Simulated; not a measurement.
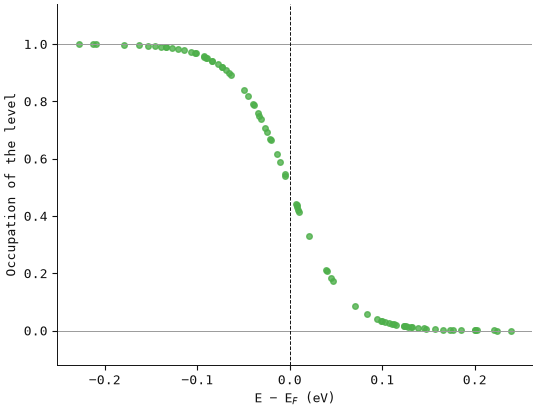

Occupations of the one-electron levels of the k mesh against their energy, from a run on Ba, space group Cmmm, 1 atom in the cell, with the program.

Which smearing scheme was used (Fermi-Dirac, Gaussian, Methfessel-Paxton or cold), and about what width?

Answer. Fermi-Dirac smearing with a width of 0.03 eV. The occupations stay between 0 and 1 and have long exponential tails; the slope at the Fermi level is 1/(4 × width).

The run behind this took 18 s of wall time on one thread of Arm Neoverse V1, with a peak memory of 0.33 GiB. The host was shared with other jobs. The program was a development build.
